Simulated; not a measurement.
# Run report: ZrTi₃O₈, band-structure calculation

- system: ZrTi₃O₈ (I4/mmm, 12 atoms in the cell)
- method: DFT PBE, scalar-relativistic, plane waves, PAW, no spin polarisation

The structure was made by a generator, so it may or may not be a known phase.

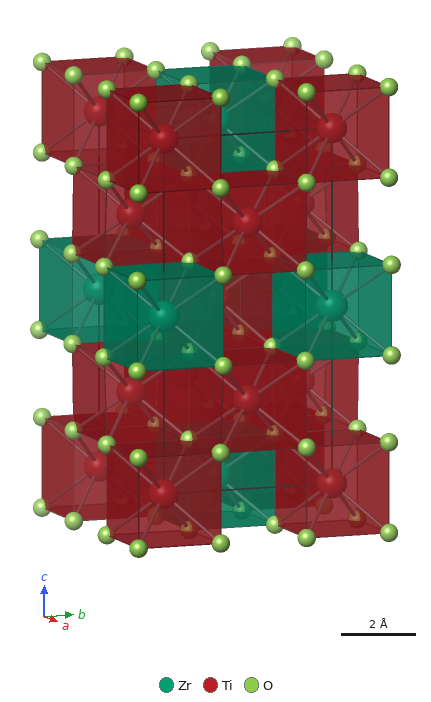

The structure as given in the input (polyhedral view of the cell 2 times as large as that of the calculation, set on its symmetry axes, seen slightly off an axis; polyhedra are completed across the faces of the cell).

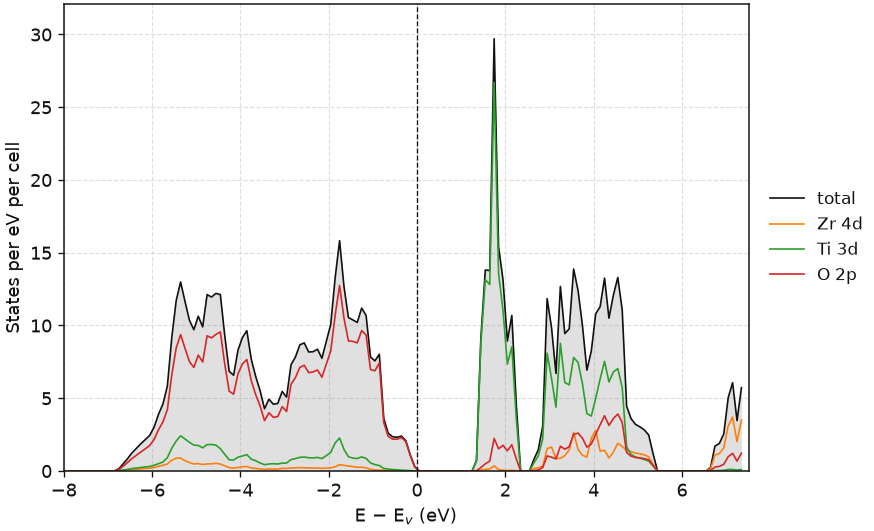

Density of states (projected on Löwdin-orthogonalised atomic shells), with energies from the valence-band top. There is a gap of 1.29 eV on the k-point mesh.

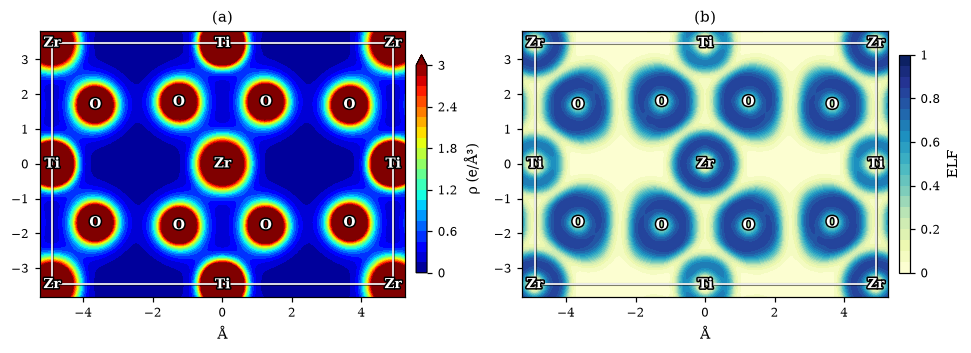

(a) valence pseudo-density; (b) ELF on the (11̄0) plane of the conventional cell. Ti–O (2.11 Å): ρ at the midpoint is about 0.51 e/Å³; the ELF is about 0.20 at the midpoint. Zr–O (2.17 Å): ρ is about 0.57 e/Å³ halfway; the ELF peaks at about 0.85 in the valence shell of O, 0.6 Å from its nucleus, and drops to about 0.20 between the two atoms. Away from the nuclei the density in this plane falls to 0.02 e/Å³ at its lowest. The strong features right at Zr and Ti lie inside the PAW spheres (semicore, d or f shells) and say nothing about bonding. In a PAW calculation such maps are meaningful between the atoms, not at the nuclei.

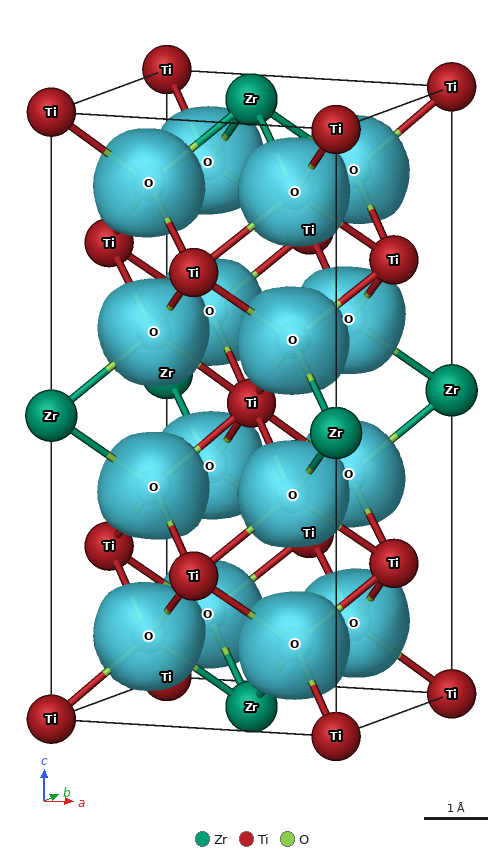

Isosurface of the electron localisation function at 0.6 (cyan), seen slightly off an axis. Only the valence region is drawn (cores and ρ < 0.01 e/Å³ removed). Sticks mark near contacts. The outline is the cell set on symmetry axes. Values along the shortest contacts: Ti–O (2.11 Å): the ELF is about 0.20 at the midpoint. Zr–O (2.17 Å): the ELF peaks at about 0.85 in the valence shell of O, 0.6 Å from its nucleus, and drops to about 0.20 between the two atoms.

The input and output of the run follow.

Input file
```yaml
crystal:
  lattice:
    - [-2.4549292924, 2.4549292924, 4.9044525965]
    - [2.4549292924, -2.4549292924, 4.9044525965]
    - [2.4549292924, 2.4549292924, -4.9044525965]
  atoms:
    - { symbol: Zr, position: [0.5, 0.5, 0.0] }
    - { symbol: Ti, position: [0.0, 0.0, 0.0] }
    - { symbol: Ti, position: [0.75, 0.25, 0.5] }
    - { symbol: Ti, position: [0.25, 0.75, 0.5] }
    - { symbol: O, position: [0.6282996159, 0.1168190476, 0.0] }
    - { symbol: O, position: [0.3717003841, 0.3717003841, 0.4885194317] }
    - { symbol: O, position: [0.1168190476, 0.6282996159, 0.0] }
    - { symbol: O, position: [0.8831809524, 0.8831809524, 0.5114805683] }
    - { symbol: O, position: [0.8831809524, 0.3717003841, 0.0] }
    - { symbol: O, position: [0.6282996159, 0.6282996159, 0.5114805683] }
    - { symbol: O, position: [0.3717003841, 0.8831809524, 0.0] }
    - { symbol: O, position: [0.1168190476, 0.1168190476, 0.4885194317] }
basis:
  ecutwfc: 420
kpoints:
  mp_grid: { grid: [8, 8, 8] }
  band_path:
    path:
      - [[0.0, 0.0, 0.0], [0.0, 0.0, 0.5], [0.25, 0.25, 0.25], [0.0, 0.5, 0.0], [0.0, 0.0, 0.0], [0.5, 0.5, -0.5], [0.31263786, 0.68736214, -0.31263786]]
      - [[-0.31263786, 0.31263786, 0.31263786], [0.0, 0.0, 0.0]]
      - [[0.0, 0.0, 0.5], [-0.12527572, 0.12527572, 0.5]]
      - [[0.5, 0.5, -0.12527572], [0.5, 0.5, -0.5]]
    npoints: 10
hamiltonian:
  xc: pbe
scf:
  occupations: { method: gaussian, width: 0.02 }
  n_extra_bands: 30
output:
  forces: true
  stress: true
  eigenvalues: true
  populations: true
  dos: { projected: true, de: 0.02, nscf_kmesh: { grid: [12, 12, 12] } }
  bader: false
  write_density: true
  write_potential: true
  elf: true
  volumetric_format: npy
```

Run as:
```bash
dft run input.yaml --threads 4 --pin off --max-ram 8192MiB --backend cpu --events-out ev --progress --plain --runs-dir out
```

Output
```
scf.n_extra_bands = 30 over 48 filled bands (N_el = 96.0): the run solves 78 bands
Engine: dft, aarch64-unknown-linux-gnu
Pseudopotentials: kind: paw
Pseudopotential: Zr, paw, valence charge 12, recommended cutoff 420 eV (normal), Zr.paw
Pseudopotential: Ti, paw, valence charge 12, recommended cutoff 420 eV (normal), Ti.paw
Pseudopotential: O, paw, valence charge 6, recommended cutoff 420 eV (normal), O.paw
Functional definition: PBE
  parameter kappa = 0.804
  parameter beta = 0.06672455060314922
  exchange = pbe_x(kappa = kappa, mu = beta*pi^2/3)
  correlation = pbe_c(beta = beta)
Crystal: 12 atoms, lattice volume = 118.230 Å³
Basis set: ecut = 420 eV, 2317 PW (Γ), exchange–correlation on 90×90×90 points (8 copies of the dense FFT grid, shifted against one another)
Bands: 78, of which v1, the nominal top of the filled ones, is band 48 counted from 1 (47 counted from 0)
Symmetry: 16 space group operations
Space group: I4/mmm (ITA 139), of the structure as read, at distance tolerance 4.9e-5 Å
k-points: 59 of 512
Non-local potential: Zr, projectors of the file, l = 0: 3, l = 1: 2, l = 2: 2, l = 3: 2
Non-local potential: Ti, projectors of the file, l = 0: 3, l = 1: 2, l = 2: 3, l = 3: 1
Non-local potential: O, projectors of the file, l = 0: 2, l = 1: 2, l = 2: 1
PAW form: soft (Blöchl's): semilocal exchange-correlation on the pseudo side does not see the compensation charge
PAW one-centre angular grid: Zr, 590 points (default); XC on 64 Gauss nodes
PAW one-centre angular grid: Ti, 590 points (default); XC on 64 Gauss nodes
PAW one-centre angular grid: O, 110 points (default); XC on 64 Gauss nodes
Initial density: superposition of atomic densities (neutral atoms: chi_scale 0, normalization atom), corrected by the library's trained network
Initial wavefunctions: pseudopotential atomic-orbital guess
Functional: x = pbe(κ = 0.804, μ = 0.2195149727645171), c = pbe(β = 0.06672455060314922)
SCF iter   1: F=—  HF=-16236.977059 eV  |F-HF|=—  |Δ(HF+E_count)|=         —  Δρ=3.20e-3  dr2=1.77e-2  ethr=1.77e-3  ⟨swp⟩=5.1  Hψ=17443  notcnv=0  defer=500
preconditioner: auto → Resta (q_TF=auto, 2.635 Å⁻¹)  ε∞=4.5  [insulator: Δε(μ)=1.286 eV  Ē_g=15.372 eV  σ=0.020 eV  W_gap=1.00  n_scr=36 (ndim 8)  ℏωp=28.6 eV  f_vac=0.025  D(μ)=0.00/eV (n_scr^D=0)  ε∞_Penn≈4.5]
SCF iter   2: F=—  HF=-16236.976978 eV  |F-HF|=—  |Δ(HF+E_count)|=   8.04e-5  Δρ=1.71e-3  dr2=2.57e-3  ethr=1.85e-5  ⟨swp⟩=2.0  Hψ=5667  notcnv=0  defer=1413
SCF iter   3: F=—  HF=-16236.977691 eV  |F-HF|=—  |Δ(HF+E_count)|=   7.13e-4  Δρ=8.59e-4  dr2=9.23e-4  ethr=2.68e-6  ⟨swp⟩=2.0  Hψ=4936  notcnv=0  defer=1413
SCF iter   4: F=—  HF=-16236.978036 eV  |F-HF|=—  |Δ(HF+E_count)|=   3.45e-4  Δρ=3.45e-4  dr2=1.66e-4  ethr=9.61e-7  ⟨swp⟩=2.0  Hψ=4575  notcnv=0  defer=1413
SCF iter   5: F=—  HF=-16236.978089 eV  |F-HF|=—  |Δ(HF+E_count)|=   5.28e-5  Δρ=2.77e-4  dr2=1.01e-4  ethr=1.72e-7  ⟨swp⟩=2.0  Hψ=4688  notcnv=0  defer=1413
SCF iter   6: F=—  HF=-16236.978072 eV  |F-HF|=—  |Δ(HF+E_count)|=   1.67e-5  Δρ=7.37e-5  dr2=8.08e-6  ethr=1.05e-7  ⟨swp⟩=2.0  Hψ=4533  notcnv=0  defer=1413
SCF iter   7: F=—  HF=-16236.978044 eV  |F-HF|=—  |Δ(HF+E_count)|=   2.83e-5  Δρ=2.46e-5  dr2=6.76e-7  ethr=8.41e-9  ⟨swp⟩=2.0  Hψ=4975  notcnv=0  defer=1413
SCF iter   8: F=-16236.978045 eV  HF=-16236.978045 eV  |F-HF|=1.72e-8  |Δ(HF+E_count)|=   8.59e-7  Δρ=4.21e-6  dr2=1.79e-8  ethr=1.04e-10  ⟨swp⟩=12.1  Hψ=32560  notcnv=0
SCF 1 converged in 8 iterations: F = -16236.978045 eV  dr2 = 1.79e-8
  greatest PAW one-centre occupation: 0.999 electrons in one spin orbital (limit 2), on the Ti atom at site 1 (counted from 0), in its partial waves of l = 0
NSCF: frozen V_eff on 94 k-points
NSCF: frozen V_eff on 163 k-points
SCF converged after 8 iterations
Free energy (F): -16236.978045 eV
Harris-Foulkes:  -16236.978045 eV  (|F-HF|=1.72e-8)
Internal energy: -16236.978045 eV  (E = F + TS)
E sigma→0 (E₀):  -16236.978045 eV
Fermi energy:    12.500805 eV
--- Per-component energies (eV) ---
  E_band       = -509.781924
  E_kinetic    = 2555.638804
  E_local      = -5120.250567  (includes V_loc(G=0)·N_el)
  E_nonlocal   = 467.223046
  E_hartree    = 1884.397391
  E_xc         = -1052.039838
  E_vxc        = -1320.431782  (∫ρ·V_xc dr)
  E_paw        = -7349.853231  (= ΣΔE_a)
  E_vpaw       = -860.777051  (= ΣTr[D̂ρ^β])
  E_aug_tail   = 0.019552  (compensation charges beyond the density's cutoff)
  E_ewald      = -7622.113201
  E_smearing   = -0.000000  (= −TS)
  E_closure    = -0.000000  (closes the sum)
  Σ components = -16236.978045   (vs F -16236.978045, Δ=0.00e0)
--- Forces (eV/Å), atoms counted from 1 ---
  atom   1  Zr     0.00000000     0.00000000     0.00000000
  atom   2  Ti     0.00000000     0.00000000     0.00000000
  atom   3  Ti     0.00000000     0.00000000    -0.00000000
  atom   4  Ti    -0.00000000     0.00000000     0.00000000
  atom   5  O      0.00050869    -0.00050869     0.00215430
  atom   6  O      0.00050869     0.00050869    -0.00215430
  atom   7  O     -0.00050869     0.00050869     0.00215430
  atom   8  O     -0.00050869    -0.00050869    -0.00215430
  atom   9  O      0.00050869    -0.00050869    -0.00215430
  atom  10  O     -0.00050869    -0.00050869     0.00215430
  atom  11  O     -0.00050869     0.00050869    -0.00215430
  atom  12  O      0.00050869     0.00050869     0.00215430
  max |Σ_I F_I| component: 3.47e-17 eV/Å
--- Stress (GPa, compression-positive) ---
       -0.022646      -0.000000       0.000000
       -0.000000      -0.022646      -0.000000
        0.000000      -0.000000       0.027272
  P = ⅓ Tr σ = -0.0060 GPa (-0.060 kbar)
--- Band table (eV; the first three rows and the last of 59) ---
  k-point 0: bands = ["-45.8955", "-45.8833", "-45.8376", "-36.3728", "-22.1511", "-22.1173", "-22.1173", "-22.0724", "-22.0565", "-22.0565", "-22.0046", "-22.0046", "-21.9629", "-14.6073", "-14.6073", "-14.6025", "-7.3308", "-5.5839", "-5.5839", "-5.3756", "-5.3680", "-5.1544", "-5.1544", "-3.9799", "5.1283", "5.9638", "6.1747", "6.1750", "6.1750", "6.2335", "6.3577", "6.5472", "7.6651", "7.6651", "8.5830", "8.5830", "9.0459", "9.0459", "9.9348", "9.9379", "9.9379", "10.1808", "11.0540", "11.0657", "11.0657", "11.5358", "11.6478", "11.8482", "13.1473", "13.1655", "13.6006", "13.7302", "13.8024", "14.1083", "14.8017", "14.8956", "14.8956", "15.4796", "15.4796", "15.6761", "15.8853", "16.0086", "16.3673", "16.3673", "16.5405", "18.9796", "19.4595", "19.4595", "19.6671", "23.1419", "23.9307", "24.0943", "25.1810", "25.9002", "25.9002", "26.4626", "27.0792", "27.2709"]
  k-point 1: bands = ["-45.8945", "-45.8841", "-45.8378", "-36.3728", "-22.1472", "-22.1180", "-22.1017", "-22.0887", "-22.0592", "-22.0435", "-22.0178", "-22.0038", "-21.9639", "-14.6123", "-14.6076", "-14.6030", "-7.2017", "-5.6529", "-5.5925", "-5.4525", "-5.3082", "-5.1874", "-5.1293", "-4.1086", "5.2794", "6.0722", "6.2331", "6.2855", "6.3508", "6.4536", "6.5109", "6.7688", "7.5518", "7.7138", "8.3222", "8.6902", "8.7030", "9.1203", "9.7474", "9.9972", "10.0380", "10.3315", "10.6733", "10.6846", "11.0610", "11.1596", "11.2422", "11.7615", "13.2471", "13.4068", "13.6206", "13.7068", "13.8310", "14.0039", "14.7488", "14.9048", "15.0185", "15.3821", "15.5573", "15.7975", "16.0380", "16.1026", "16.2536", "16.4107", "16.4960", "19.2605", "19.3197", "19.4811", "19.6298", "23.0697", "23.3938", "23.9300", "25.5565", "25.7375", "26.1945", "26.7537", "26.8142", "26.9972"]
  k-point 2: bands = ["-45.8922", "-45.8861", "-45.8381", "-36.3727", "-22.1430", "-22.1132", "-22.1106", "-22.0772", "-22.0639", "-22.0385", "-22.0288", "-22.0028", "-21.9674", "-14.6196", "-14.6083", "-14.6036", "-6.8558", "-5.8158", "-5.6648", "-5.5777", "-5.2754", "-5.1890", "-5.0686", "-4.4158", "5.6723", "6.3566", "6.3926", "6.5508", "6.6165", "6.9990", "7.2500", "7.2851", "7.3962", "7.8609", "7.9049", "8.1742", "8.9806", "9.2445", "9.3151", "9.7993", "9.9422", "10.0573", "10.0951", "10.3316", "10.3323", "10.4214", "11.0561", "11.4281", "13.3531", "13.5913", "13.6477", "13.7688", "13.7839", "13.7868", "14.7308", "14.8557", "15.1719", "15.2197", "15.4933", "15.7442", "16.1609", "16.1665", "16.4876", "16.6049", "16.6524", "19.1064", "19.1830", "19.5329", "20.4379", "22.4184", "22.7480", "23.5342", "25.5413", "26.2801", "26.4428", "26.5785", "27.0648", "27.4617"]
  k-point 58: bands = ["-45.8944", "-45.8834", "-45.8387", "-36.3728", "-22.1456", "-22.1456", "-22.1158", "-22.0716", "-22.0179", "-22.0179", "-22.0152", "-22.0152", "-21.9993", "-14.6206", "-14.6049", "-14.6049", "-6.4749", "-6.3707", "-5.3711", "-5.3711", "-5.3653", "-5.3653", "-4.7842", "-4.7266", "5.0429", "5.2601", "6.5956", "6.5956", "6.7856", "6.7856", "7.4238", "7.4549", "7.6486", "7.7200", "7.7200", "7.9869", "8.4328", "8.6045", "9.8287", "9.9328", "9.9328", "10.0371", "10.8354", "10.8354", "10.9611", "10.9611", "11.7943", "11.8543", "13.3058", "13.4773", "13.5597", "13.6008", "13.7749", "14.0427", "14.7558", "14.7558", "15.5202", "15.8822", "15.9107", "15.9964", "15.9964", "16.0139", "16.0739", "16.0739", "16.2786", "19.1656", "19.1656", "19.6908", "20.6018", "21.1628", "24.0026", "24.2359", "25.0501", "25.4593", "25.4593", "26.1089", "27.1590", "27.8668"]
--- Löwdin populations: 12 sites ---
  site symbol       q [e]
     0     Zr     10.5748
     1     Ti     10.5847
     2     Ti     10.5829
     3     Ti     10.5829
     4      O      6.6648
     5      O      6.6648
     6      O      6.6648
     7      O      6.6648
     8      O      6.6648
     9      O      6.6648
    10      O      6.6648
    11      O      6.6648
  spilling = 0.003711 (of n_electrons = 96.000000)
```

File populations.tsv
```
# site	symbol	l	j	q
# orbitals = lowdin
# n_electrons = 96.000000
# spilling = 0.003711
0	Zr	0_4S	-	1.954730
0	Zr	0_5S	-	0.430138
0	Zr	1_4P	-	5.983076
0	Zr	2_4D	-	2.206866
1	Ti	0_3S	-	1.935657
1	Ti	0_4S	-	0.452794
1	Ti	1_3P	-	5.990698
1	Ti	2_3D	-	2.205597
2	Ti	0_3S	-	1.936046
2	Ti	0_4S	-	0.451464
2	Ti	1_3P	-	5.990585
2	Ti	2_3D	-	2.204792
3	Ti	0_3S	-	1.936046
3	Ti	0_4S	-	0.451464
3	Ti	1_3P	-	5.990585
3	Ti	2_3D	-	2.204792
4	O	0_2S	-	1.762042
4	O	1_2P	-	4.902758
5	O	0_2S	-	1.762042
5	O	1_2P	-	4.902758
6	O	0_2S	-	1.762042
6	O	1_2P	-	4.902758
7	O	0_2S	-	1.762042
7	O	1_2P	-	4.902758
8	O	0_2S	-	1.762042
8	O	1_2P	-	4.902758
9	O	0_2S	-	1.762042
9	O	1_2P	-	4.902758
10	O	0_2S	-	1.762042
10	O	1_2P	-	4.902758
11	O	0_2S	-	1.762042
11	O	1_2P	-	4.902758
```

Key numbers

```json
{"quantity": "outcome", "value": "converged"}
{"quantity": "space group (tolerance 0.01 Å)", "value": "I4/mmm (139)"}
{"quantity": "electrons treated", "value": "96"}
{"quantity": "free energy", "value": "−16236.9780 eV"}
{"quantity": "Fermi energy", "value": "12.501 eV"}
{"quantity": "gap on the k-point mesh", "value": "1.29 eV"}
{"quantity": "gap on the band path", "value": "1.29 eV"}
{"quantity": "pressure", "value": "−0.01 GPa"}
{"quantity": "largest force (length of the vector)", "value": "0.002 eV/Å"}
{"quantity": "hardware", "value": "4 threads of Arm Neoverse V1, 24 GiB of memory available, shared host"}
{"quantity": "wall time", "value": "46 s (CPU time 3 min)"}
{"quantity": "peak memory", "value": "1.1 GiB"}
```
